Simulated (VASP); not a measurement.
## SrO: energy above the lowest point, PBE against volume, fitted and tested on a withheld row

The database entry behind the starting cell differs from later determinations by our own check (about 0.5 % short), so it need not match the best structure at ambient conditions.

System: SrO, 1 Sr and 1 O in the cell, space group Fm-3m. From the study “SrO: exact exchange and RPA correlation”.

Method: exact exchange and RPA correlation on PBE orbitals, beside r2SCAN, beside HSE06; plane waves and PAW (VASP 6.6.1). Exact exchange and correlation are taken on one coarse mesh and aren't self-consistent; the correlation energy is extrapolated in the response cutoff by the program, which at the first volume adds -1787 meV an atom to the value at the highest cutoff and varies with the volume; a small fit error says nothing about that part. NBANDS follows the largest plane-wave count of any k point, which rises in steps with the volume.

Computed values, one withheld:

```
volume (Å³/atom)  energy above the lowest point, PBE (meV/atom)
          15.887                                          49.29
          16.394                                          22.31
          16.901                                              ?
          17.408                                           0.00
          17.916                                           1.70
```

**Question.** Choose a law, fit it, and give the withheld energy above the lowest point, PBE (volume = 16.901 Å³/atom).

**Law.** Energy against volume follows the Birch–Murnaghan form, which is a polynomial in the Eulerian strain: second order (which fixes B′ at 4), a parabola in t = (V/16.901)^(−2/3) − 1. In symbols, E = c0 + c1 t + c2 t², with energy above the lowest point, PBE in meV/atom.

**Fit.** Least squares on 4 rows gives c0 = 6.4095, c1 = 548.228 and c2 = 11152.6.

```
volume (Å³/atom)          t  computed     fit  computed − fit
          15.887    0.04211     49.29  49.272           0.018
          16.394   0.020512     22.31  22.348          -0.038
          17.408  -0.019512      0.00  -0.042           0.042
          17.916  -0.038135      1.70   1.722          -0.022
```

The slope vanishes at t = -0.02458, so the minimum lies at V = 16.901 × (1 + t)^(−3/2) = 17.54 Å³/atom. There B = V d²E/dV² = (4/9)(1 + t)² (d²E/dt²) / V = 86.1 GPa.

**Prediction.** At volume = 16.901 Å³/atom, t = 0, so the law predicts 6.410 meV/atom. The computed value is 6.41 meV/atom, within one unit of its last digit of the prediction. The row lies between fitted rows, so this is an interpolation.

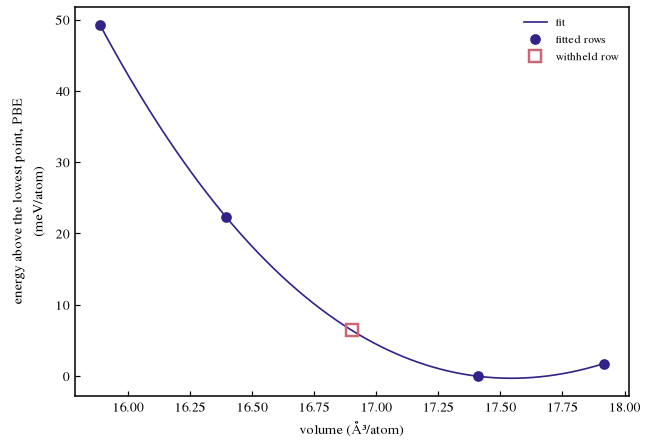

The rows, the fitted law and the withheld row.

Measured cost of this study's runs, whether or not they are used above (VASP, PBE, SrO, 2 atoms, k-mesh 4×4×4, cutoff 560 eV), all on 8 MPI ranks of Intel Xeon 6975P-C (Granite Rapids), shared host:

| run | bands | screening cutoff | runs | wall time |
| --- | --- | --- | --- | --- |
| SCF | – | – | 10 | 2.4 to 4.6 s each |
| empty bands | – | – | 5 | 4.8 to 7.4 s each |
| ALGO = ACFDT | 976 | 200 eV | 1 | 79 s |
| ALGO = ACFDT | 992 | 200 eV | 1 | 79 s |
| ALGO = ACFDT | 1032 | 200 eV | 1 | 78 s |
| ALGO = ACFDT | 1064 | 200 eV | 1 | 91 s |
| ALGO = ACFDT | 1088 | 200 eV | 1 | 97 s |

Each time is that of one step. Some steps read the files of earlier runs, which need not all be listed here.

[Lines on the potential files, build, host, timing and source positions are cut from VASP's logs without a mark.]

[Logs are printed without paths, hosts, clocks, repeated set-up lines and the standing remarks that a program may print on its own settings, such as how far it seeks lower states.]

[Hosts, paths, dates, database ids (printed as entryN), source tags and the programs' standing remarks are cut or masked in the printed files.]

[Pressures printed for these runs are not shown converged in the cutoff: they can be off by several GPa and have the wrong sign.]
